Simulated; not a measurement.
# BaIrO3 (Pm-3m): following an unstable mode, part 2 of 3

Aim: this structure of BaIrO3 (Pm-3m) is to be tested for unstable modes, and one is followed downhill.

DFT PBEsol, scalar-relativistic, plane waves, PAW; PAW set soft_1.

So far, highest frequency on the path or at a solved wavevector (cm⁻¹): step 2 (phonons on a q mesh) 719. Also lowest frequency on the path (cm⁻¹): step 2 -191.

## Step 4: The mode frozen in, largest atomic shift 0.22 Å

The atoms are moved along the unstable eigenvector, the largest shift by 0.22 Å, with the cell fixed.

input.yaml

```yaml
crystal:
  lattice:
    - [4.0010295742, 4.0010295742, 0.0]
    - [4.0010295742, 0.0, 4.0010295742]
    - [4.0010295742, 0.0, -4.0010295742]
  atoms:
    - { symbol: Ba, position: [0.5, 0.25, 0.75] }
    - { symbol: Ba, position: [0.5, 0.75, 0.25] }
    - { symbol: Ir, position: [0.0, 0.0, 0.0] }
    - { symbol: Ir, position: [0.0, 0.5, 0.5] }
    - { symbol: O, position: [0.0388808653, 0.25, 0.2111191347] }
    - { symbol: O, position: [-0.0388808653, 0.75, 0.7888808653] }
    - { symbol: O, position: [0.5, 0.7111191347, 0.75] }
    - { symbol: O, position: [0.5, 0.2888808653, 0.25] }
    - { symbol: O, position: [0.0388808653, 0.2111191347, 0.7111191347] }
    - { symbol: O, position: [-0.0388808653, 0.7888808653, 0.2888808653] }
kpoints:
  mp_grid: { grid: [10, 10, 10] }
hamiltonian:
  xc: pbesol
  pseudopotentials: { kind: paw, paw: { folder: soft_1 }, xc_functional: pbe }
scf:
  occupations: { method: methfessel_paxton, width: 0.2 }
output:
  forces: true
  stress: true
  eigenvalues: true
```

Run with:

```console
dft run input.yaml --threads 4 --pin off --max-ram 10240MiB --backend cpu --events-out ev --progress --plain --runs-dir out
```

Numbers of over 12 decimals in the logs are rounded to 6 here.

The program printed:

```text
[...]
Crystal: 10 atoms, lattice volume = 128.099 Å³
Basis set: ecut = 420 eV, 2445 PW (Γ), exchange–correlation on 80×80×80 points (8 copies of the dense FFT grid, shifted against one another)
Bands: 55, of which v1, the nominal top of the filled ones, is band 45 counted from 1 (44 counted from 0)
Symmetry: 12 space group operations
[...]
k-points: 116 of 1000
[...]
k-point 0: bands = [... 41 lower, 11.5695, 11.6972, 13.4237, 13.4237, 14.5320, 14.7311, 14.7311, 17.5386, ... 6 higher]
  k-point 1: bands = [... 41 lower, 11.6440, 11.7067, 13.6278, 13.6374, 14.4669, 14.6914, 14.6963, 17.6420, ... 6 higher]
  k-point 2: bands = [... 41 lower, 11.8451, 11.9061, 14.0141, 14.0258, 14.2782, 14.6858, 14.7151, 17.9435, ... 6 higher]
  k-point 115: bands = [... 41 lower, 13.0702, 13.2945, 13.2945, 13.2945, 13.2945, 16.7218, 16.7218, 16.7218, ... 6 higher]
[key lines of the parts left out:]
SCF converged after 9 iterations
Free energy (F): -38692.206484 eV
Fermi energy:    13.796712 eV
P = ⅓ Tr σ = 0.6181 GPa (6.181 kbar)
```

Elapsed: 7.5 s, on 4 threads of Intel Xeon Platinum 8559C (Emerald Rapids), shared host; peak memory 0.94 GiB.

Numbers from this step:

```yaml
pressure: 0.6181 GPa
energy_from_the_undistorted_cell: -17.55 meV/atom
```

The energy, extrapolated to zero smearing, is -17.55 meV/atom against the undistorted cell.

The run ends at a pressure of 0.62 GPa, with forces up to 0.092 eV/Å.

## Step 5: Energy along the mode, all amplitudes (two of the runs are shown above)

An imaginary frequency means negative curvature, so the energy should fall and then rise again as anharmonic terms take over.

Numbers from this step:

| Property | Result |
| --- | --- |
| depth at the lowest point sampled | 17.55 meV/atom |
| largest atomic shift at that point | 0.22 Å |

Table of energy from the parent by largest atomic shift:

| largest atomic shift (Å) | energy from the parent (meV/atom) |
| --- | --- |
| 0.000 | 0 |
| 0.040 | -1.03 |
| 0.080 | -3.88 |
| 0.140 | -10.2 |
| 0.220 | -17.5 |
| 0.320 | -12.6 |
| 0.450 | 48.0 |

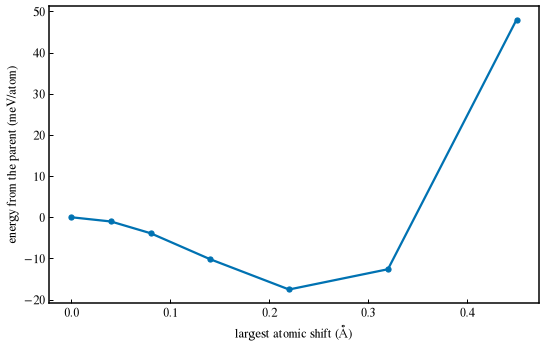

Energy from the parent against largest atomic shift.

Displacement at unit largest shift by atom:

| atom | x (Å) | y (Å) | z (Å) | size |
| --- | --- | --- | --- | --- |
| Ba1 | 0.000 | 0.000 | 0.000 | 0.000 |
| Ba2 | 0.000 | 0.000 | 0.000 | 0.000 |
| Ir3 | 0.000 | 0.000 | 0.000 | 0.000 |
| Ir4 | 0.000 | 0.000 | 0.000 | 0.000 |
| O5 | 0.000 | 0.707 | 0.707 | 1.000 |
| O6 | 0.000 | -0.707 | -0.707 | 1.000 |
| O7 | -0.707 | 0.000 | -0.707 | 1.000 |
| O8 | 0.707 | 0.000 | 0.707 | 1.000 |
| O9 | -0.707 | 0.707 | 0.000 | 1.000 |
| O10 | 0.707 | -0.707 | 0.000 | 1.000 |

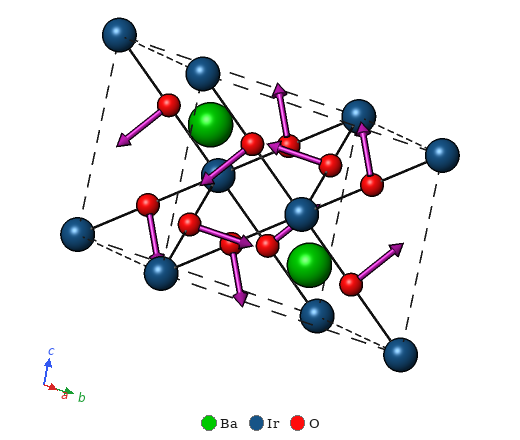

Displacement at unit largest shift as arrows, the longest 1.000 Å. Some periodic images of atoms are drawn too.

The lowest of the steps tried is at 0.22 Å, 17.5 meV/atom below the parent; the bottom of the well need not coincide with a step.

## Step 6: Relaxing from the distorted cell

Starting from the lowest point found, all atoms and the cell are let go, so that strain and other modes of the same symmetry can join in.

input.yaml, as its differences from that of step 4:

```diff
@@ -27 +27,6 @@
   eigenvalues: true
+relax:
+  adjacent_minimum: "off"
+  f_tol: 0.002
+  max_steps: 120
+  cell: { stress_tol: 0.03 }
```

The program printed:

```text
[...]
Crystal: 10 atoms, lattice volume = 128.099 Å³
Basis set: ecut = 420 eV, 2445 PW (Γ), exchange–correlation on 80×80×80 points (8 copies of the dense FFT grid, shifted against one another)
Bands: 55, of which v1, the nominal top of the filled ones, is band 45 counted from 1 (44 counted from 0)
Symmetry: 12 space group operations
[...]
k-points: 116 of 1000
[...]
SCF iter   1: F=—  HF=-38695.719362 eV  |F-HF|=—  |Δ(HF+E_count)|=         —  Δρ=8.82e-2  dr2=1.11e1  ethr=3.10e-3  ⟨swp⟩=9.6  Hψ=28441  notcnv=0
[...]
SCF iter   9: F=-38692.206484 eV  HF=-38692.206484 eV  |F-HF|=7.64e-10  |Δ(HF+E_count)|=   1.08e-7  S|Δr|=    0.00e0  Δρ=3.65e-6  dr2=7.46e-9  ethr=1.11e-10  ⟨swp⟩=13.7  Hψ=32414  notcnv=0
SCF 1 converged in 9 iterations: F = -38692.206484 eV  dr2 = 7.46e-9
[...]
relax step   1: F+E_penalty+E_count = -38692.20648410 eV  Δ(F+E_penalty+E_count) = +0.000e0 eV  max|allowed force component| = 6.516e-2 eV/Å  Δτ_max = 0.0000 Å  P = +0.618 GPa  Ω = 128.099 Å³  (9 SCF iters, dr2 threshold 1.00e-7 eV, accepted)
Crystal: 10 atoms, lattice volume = 128.223 Å³
Basis set: ecut = 420 eV, 2541 PW (Γ), exchange–correlation on 80×80×80 points (8 copies of the dense FFT grid, shifted against one another)
[...]
iter 1 solved again at ethr=1.84e-5 eV; its pass at ethr=3.10e-3 eV (dr2=1.66e-2 eV) is discarded
[...]
SCF iter   5: F=-38692.223792 eV  HF=-38692.223792 eV  |F-HF|=1.04e-7  |Δ(HF+E_count)|=   6.94e-7  S|Δr|=    0.00e0  Δρ=3.54e-5  dr2=9.53e-7  ethr=1.11e-9  ⟨swp⟩=5.1  Hψ=28072  notcnv=0
SCF 2 converged in 5 iterations: F = -38692.223792 eV  dr2 = 9.53e-7
[...]
relax step   2: F+E_penalty+E_count = -38692.22379216 eV  Δ(F+E_penalty+E_count) = -1.731e-2 eV  max|allowed force component| = 6.221e-2 eV/Å  Δτ_max = 0.0210 Å  P = +0.371 GPa  Ω = 128.223 Å³  energy of the carried Pulay correction = -3.200e-4 eV  (5 SCF iters, dr2 threshold 1.00e-6 eV, accepted)
Crystal: 10 atoms, lattice volume = 128.572 Å³
Basis set: ecut = 420 eV, 2547 PW (Γ), exchange–correlation on 80×80×80 points (8 copies of the dense FFT grid, shifted against one another)
[...]
SCF iter   5: F=-38692.229834 eV  HF=-38692.229834 eV  |F-HF|=6.07e-9  |Δ(HF+E_count)|=   1.23e-7  S|Δr|=    0.00e0  Δρ=5.62e-6  dr2=3.26e-8  ethr=1.11e-9  ⟨swp⟩=5.9  Hψ=21874  notcnv=0
SCF 3 converged in 5 iterations: F = -38692.229834 eV  dr2 = 3.26e-8
relax step   3: F+E_penalty+E_count = -38692.22983432 eV  Δ(F+E_penalty+E_count) = -6.042e-3 eV  max|allowed force component| = 3.616e-2 eV/Å  Δτ_max = 0.0096 Å  P = -0.079 GPa  Ω = 128.572 Å³  energy of the carried Pulay correction = -1.214e-3 eV  (5 SCF iters, dr2 threshold 1.00e-6 eV, accepted)
[...]
relax step   4: F+E_penalty+E_count = -38692.23222756 eV  Δ(F+E_penalty+E_count) = -2.393e-3 eV  max|allowed force component| = 1.574e-3 eV/Å  Δτ_max = 0.0152 Å  P = -0.033 GPa  Ω = 128.586 Å³  energy of the carried Pulay correction = -1.250e-3 eV  (6 SCF iters, dr2 threshold 1.44e-7 eV, accepted)
[...]
relax step   5: F+E_penalty+E_count = -38692.23231009 eV  Δ(F+E_penalty+E_count) = -8.253e-5 eV  max|allowed force component| = 1.136e-4 eV/Å  Δτ_max = 0.0005 Å  P = +0.001 GPa  Ω = 128.559 Å³  energy of the carried Pulay correction = -1.182e-3 eV  (4 SCF iters, dr2 threshold 1.79e-8 eV, accepted)
[...]
relax step   6: F+E_penalty+E_count = -38692.23343719 eV  Δ(F+E_penalty+E_count) = -1.127e-3 eV  max|allowed force component| = 1.673e-4 eV/Å  Δτ_max = 0.0000 Å  P = +0.014 GPa  Ω = 128.559 Å³  stress off target by 3.22e-2 GPa  SCF on the basis re-selected at this cell (its energy is not comparable with the rows above)  (5 SCF iters)
[...]
relax step   7: F+E_penalty+E_count = -38692.23342959 eV  Δ(F+E_penalty+E_count) = +7.596e-6 eV  max|allowed force component| = 3.446e-5 eV/Å  Δτ_max = 0.0001 Å  P = -0.000 GPa  Ω = 128.568 Å³  energy of the carried Pulay correction = -1.291e-5 eV  (4 SCF iters, dr2 threshold 2.59e-9 eV, accepted)
[...]
SCF iter   1: F=—  HF=-38692.233433 eV  |F-HF|=—  |Δ(HF+E_count)|=         —  Δρ=3.30e-5  dr2=3.11e-8  ethr=1.72e-7  ⟨swp⟩=3.0  Hψ=41959  notcnv=0
eigensolver tolerance schedule: the retry pair's looser diagonalisation over-reported the residual by 4986.19 of it (diagonalisation noise at 0.38 of the residual, at the tolerance the schedule requests for it); recorded, not acted on — ethr = c·dr2/N_el stays at c = 1.0e-1
SCF iter   2: F=—  HF=-38692.233437 eV  |F-HF|=—  |Δ(HF+E_count)|=   3.20e-6  S|Δr|=    0.00e0  Δρ=1.67e-5  dr2=8.54e-9  ethr=3.45e-11  ⟨swp⟩=2.8  Hψ=11968  notcnv=0
[...]
SCF iter   5: F=-38692.233438 eV  HF=-38692.233438 eV  |F-HF|=0.00e0  |Δ(HF+E_count)|=  3.64e-11  S|Δr|=    0.00e0  Δρ=4.10e-8  dr2=1.85e-12  ethr=1.00e-12  ⟨swp⟩=4.0  Hψ=18910  notcnv=0
SCF 8 converged in 5 iterations: F = -38692.233438 eV  dr2 = 1.85e-12
relax step   8: F+E_penalty+E_count = -38692.23343776 eV  Δ(F+E_penalty+E_count) = -8.165e-6 eV  max|allowed force component| = 3.276e-5 eV/Å  Δτ_max = 0.0000 Å  P = -0.000 GPa  Ω = 128.568 Å³  stress off target by 1.78e-3 GPa  SCF on the basis re-selected at this cell (its energy is not comparable with the rows above)  (5 SCF iters)
[...]
SCF converged after 5 iterations
[...]
Free energy (F): -38692.233438 eV
[...]
Internal energy: -38692.216357 eV  (E = F + TS)
E sigma→0 (E₀):  -38692.229167 eV
Entropy (-TS):   -0.017081 eV (-1.708 meV/atom)
Fermi energy:    13.662497 eV
[...]
--- Forces (eV/Å), atoms counted from 1 ---
  atom   1  Ba    -0.00000000    -0.00000000     0.00000000
  atom   2  Ba     0.00000000     0.00000000    -0.00000000
  atom   3  Ir     0.00000000     0.00000000     0.00000000
  atom   4  Ir     0.00000000    -0.00000000    -0.00000000
  atom   5  O     -0.00000000     0.00003276     0.00003276
  atom   6  O      0.00000000    -0.00003276    -0.00003276
  atom   7  O     -0.00003276    -0.00000000    -0.00003276
  atom   8  O      0.00003276     0.00000000     0.00003276
  atom   9  O     -0.00003276     0.00003276    -0.00000000
  atom  10  O      0.00003276    -0.00003276     0.00000000
  max |Σ_I F_I| component: 5.79e-18 eV/Å
--- Stress (GPa, compression-positive) ---
       -0.000313      -0.000734       0.000734
       -0.000734      -0.000313       0.000734
        0.000734       0.000734      -0.000313
  P = ⅓ Tr σ = -0.0003 GPa (-0.003 kbar)
--- Band table (eV; the first three rows and the last of 116) ---
  k-point 0: bands = [... 41 lower, 11.4226, 11.5781, 13.2808, 13.2808, 14.3560, 14.6522, 14.6522, 17.6227, ... 6 higher]
  k-point 1: bands = [... 41 lower, 11.5336, 11.6240, 13.4647, 13.4818, 14.2913, 14.6209, 14.6257, 17.7063, ... 6 higher]
  k-point 2: bands = [... 41 lower, 11.7626, 11.8517, 13.8211, 13.8478, 14.1039, 14.6254, 14.6570, 17.9563, ... 6 higher]
  k-point 115: bands = [... 41 lower, 12.9851, 13.1995, 13.1995, 13.1995, 13.1995, 16.5236, 16.5236, 16.5236, ... 6 higher]
--- Relaxed structure (6 steps of the walk, 6 accepted, 2 SCFs on fresh bases) ---
  F+E_penalty+E_count = -38692.23343776 eV   max|allowed force component| = 3.276e-5 eV/Å   (the final SCF, on the basis selected at the relaxed cell)
  cell:  # Å, volume = 128.5682 Å³
    - [3.978756, 3.978756, 0.054684]
    - [4.033440, -3.469446951953614e-18, 4.033440]
    - [3.978756, -0.054684, -3.978756]
  atoms:
    - { symbol: Ba, position: [0.500000, 0.250000, 0.750000] }
    - { symbol: Ba, position: [0.500000, 0.750000, 0.250000] }
    - { symbol: Ir, position: [0, 0, 0] }
    - { symbol: Ir, position: [-2.846030702774449e-19, 0.500000, 0.5] }
    - { symbol: O, position: [0.046927, 0.250000, 0.203073] }
    - { symbol: O, position: [-0.046927, 0.750000, 0.796927] }
    - { symbol: O, position: [0.500000, 0.703073, 0.750000] }
    - { symbol: O, position: [0.500000, 0.296927, 0.250000] }
    - { symbol: O, position: [0.046927, 0.203073, 0.703073] }
    - { symbol: O, position: [-0.046927, 0.796927, 0.296927] }
```

It took 48 s on 4 threads; peak memory 0.99 GiB; 3.1 min of CPU time.

Step by step:

| step | energy less that of the first step (eV) | largest force component (eV/Å) | pressure (GPa) | volume (Å³) |
| --- | --- | --- | --- | --- |
| 1 | 0.0000 | 0.0652 | 0.62 | 128.10 |
| 2 | -0.0173 | 0.0622 | 0.37 | 128.22 |
| 3 | -0.0233 | 0.0362 | -0.08 | 128.57 |
| 4 | -0.0257 | 0.0016 | -0.03 | 128.59 |
| 5 | -0.0258 | 0.0001 | 0.00 | 128.56 |
| 6* | -0.0270 | 0.0002 | 0.01 | 128.56 |
| 7 | -0.0269 | 0.0000 | 0.00 | 128.57 |
| 8* | -0.0270 | 0.0000 | 0.00 | 128.57 |

Relaxation steps marked * repeat the geometry before them on a plane-wave basis chosen anew for their cell, so energy and pressure can jump there.

Forces are held to the 12 operations that the run works with; a distortion that breaks them can't arise in this run.

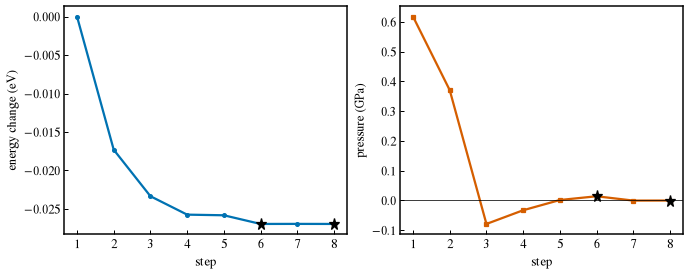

Energy and pressure along the relaxation. Stars mark steps on a basis chosen anew.

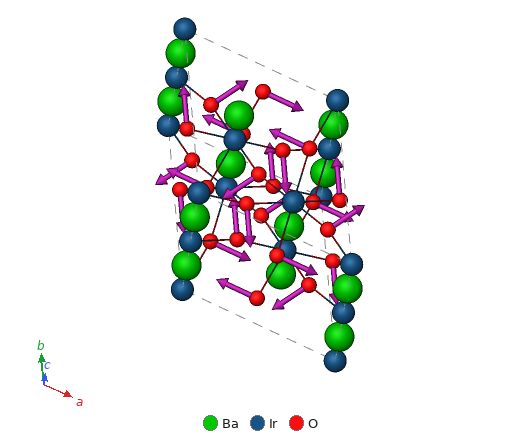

Displacements in the relaxation, exaggerated, measured against the changing cell; the longest in the cell stands for 0.05 Å. Bonds to atoms that aren't drawn are left out. Some periodic images of atoms are drawn too.

| conventional cell, symmetrised | before | after | change |
| --- | --- | --- | --- |
| a (Å) | 5.658 | 5.704 | +0.8 % |
| b (Å) | 5.658 | 5.704 | +0.8 % |
| c (Å) | 13.860 | 13.688 | -1.2 % |
| volume (Å³/atom) | 12.81 | 12.86 | +0.4 % |

The atoms that moved most (Å, as changes of fractional coordinates times the final cell):

| atom | dx | dy | dz | length |
| --- | --- | --- | --- | --- |
| O6 | 0.000 | -0.032 | -0.032 | 0.046 |
| O7 | -0.032 | 0.000 | -0.032 | 0.046 |
| O5 | 0.000 | 0.032 | 0.032 | 0.046 |
| O9 | -0.032 | 0.032 | 0.000 | 0.046 |
| O8 | 0.032 | 0.000 | 0.032 | 0.046 |
| O10 | 0.032 | -0.032 | 0.000 | 0.046 |

Numbers from this step:

```yaml
pressure: -3.13e-4 GPa
volume_per_atom: 12.86 Å³
```

The distorted start has space group R-3c; the relaxation ends in R-3c.

## Step 7: The new phase in its own primitive cell

The relaxed structure is symmetrised, reduced to its primitive cell and relaxed tightly, as its phonons need.

input.yaml

```yaml
crystal:
  lattice:
    - [2.8520727855, 1.6466449904, 4.5626998028]
    - [-2.8520727855, 1.6466449904, 4.5626998028]
    - [0.0, -3.2932899809, 4.5626998028]
  atoms:
    - { symbol: Ba, position: [0.75, 0.75, 0.75] }
    - { symbol: Ba, position: [0.25, 0.25, 0.25] }
    - { symbol: Ir, position: [0.5, 0.5, 0.5] }
    - { symbol: Ir, position: [0.0, 0.0, 0.0] }
    - { symbol: O, position: [0.75, 0.2969265285, 0.2030734715] }
    - { symbol: O, position: [0.25, 0.7030734715, 0.7969265285] }
    - { symbol: O, position: [0.2030734715, 0.75, 0.2969265285] }
    - { symbol: O, position: [0.7969265285, 0.25, 0.7030734715] }
    - { symbol: O, position: [0.7030734715, 0.7969265285, 0.25] }
    - { symbol: O, position: [0.2969265285, 0.2030734715, 0.75] }
kpoints:
  mp_grid: { grid: [9, 9, 9] }
hamiltonian:
  xc: pbesol
  pseudopotentials: { kind: paw, paw: { folder: soft_1 }, xc_functional: pbe }
scf:
  occupations: { method: methfessel_paxton, width: 0.2 }
output:
  forces: true
  stress: true
  eigenvalues: true
relax:
  adjacent_minimum: "off"
  f_tol: 0.001
  max_steps: 60
  cell: { stress_tol: 0.01 }
```

The program printed:

```text
[...]
Crystal: 10 atoms, lattice volume = 128.568 Å³
Basis set: ecut = 420 eV, 2547 PW (Γ), exchange–correlation on 80×80×80 points (8 copies of the dense FFT grid, shifted against one another)
Bands: 55, of which v1, the nominal top of the filled ones, is band 45 counted from 1 (44 counted from 0)
Symmetry: 12 space group operations
[...]
k-points: 85 of 729
[...]
- { symbol: Ba, position: [0.25, 0.25, 0.250000] }
    - { symbol: Ir, position: [0.5, 0.5, 0.500000] }
    - { symbol: Ir, position: [0, 0, 0] }
    - { symbol: O, position: [0.750000, 0.296903, 0.203097] }
    - { symbol: O, position: [0.250000, 0.703097, 0.796903] }
    - { symbol: O, position: [0.203097, 0.75, 0.296903] }
    - { symbol: O, position: [0.796903, 0.25, 0.703097] }
    - { symbol: O, position: [0.703097, 0.796903, 0.250000] }
    - { symbol: O, position: [0.296903, 0.203097, 0.75] }
[key lines of the parts left out:]
SCF converged after 4 iterations
Free energy (F): -38692.234963 eV
Fermi energy:    13.662196 eV
P = ⅓ Tr σ = -0.0012 GPa (-0.012 kbar)
```

Run time: 18 s. Hardware: 4 threads; peak memory 0.85 GiB; 70 s of CPU time.

Little changed from the start: no atom moved by 0.005 Å and no cell edge by 0.1 %.

This step gave:

| Quantity | Value |
| --- | --- |
| pressure | -0.001250 GPa |

The largest force component left is 0.32 meV/Å and the pressure is -0.001 GPa, within the tolerances set. The cell now holds 12.86 Å³/atom.

(Continued in part 3 of 3.)

[Logs are printed without paths, hosts, clocks, repeated set-up lines and the standing remarks that a program may print on its own settings, such as how far it seeks lower states.]

[Hosts, paths, dates, database ids (printed as entryN), source tags and the programs' standing remarks are cut or masked in the printed files.]
